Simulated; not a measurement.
# Magnetic order in a calculation of TlFe₂S₂

TlFe₂S₂ in the tetragonal space group I4/mmm. Collinear spins, LDA+U. Arrows show the moments; their direction in space is only a way to draw them. Other atoms are drawn small. Thin lines mark a cell that repeats in the calculation.

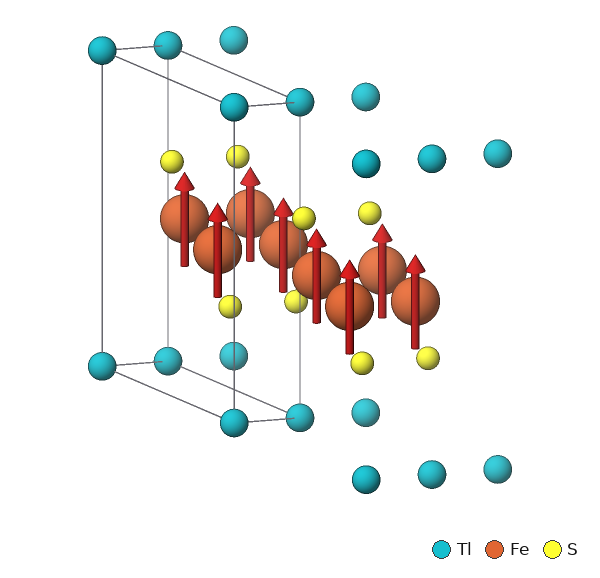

The Fe atoms carry 2.96 μB each, as the program attributes them to the atoms. All Fe moments point the same way: the order is ferromagnetic. One run doesn't tell whether another order has a lower energy.

Measured cost: 49 s on 4 threads of Arm Neoverse V2, shared host (SCF, LDA+U, spin-polarised, TlFe2S2, 5 atoms, k-mesh 10×10×10, cutoff 420 eV).
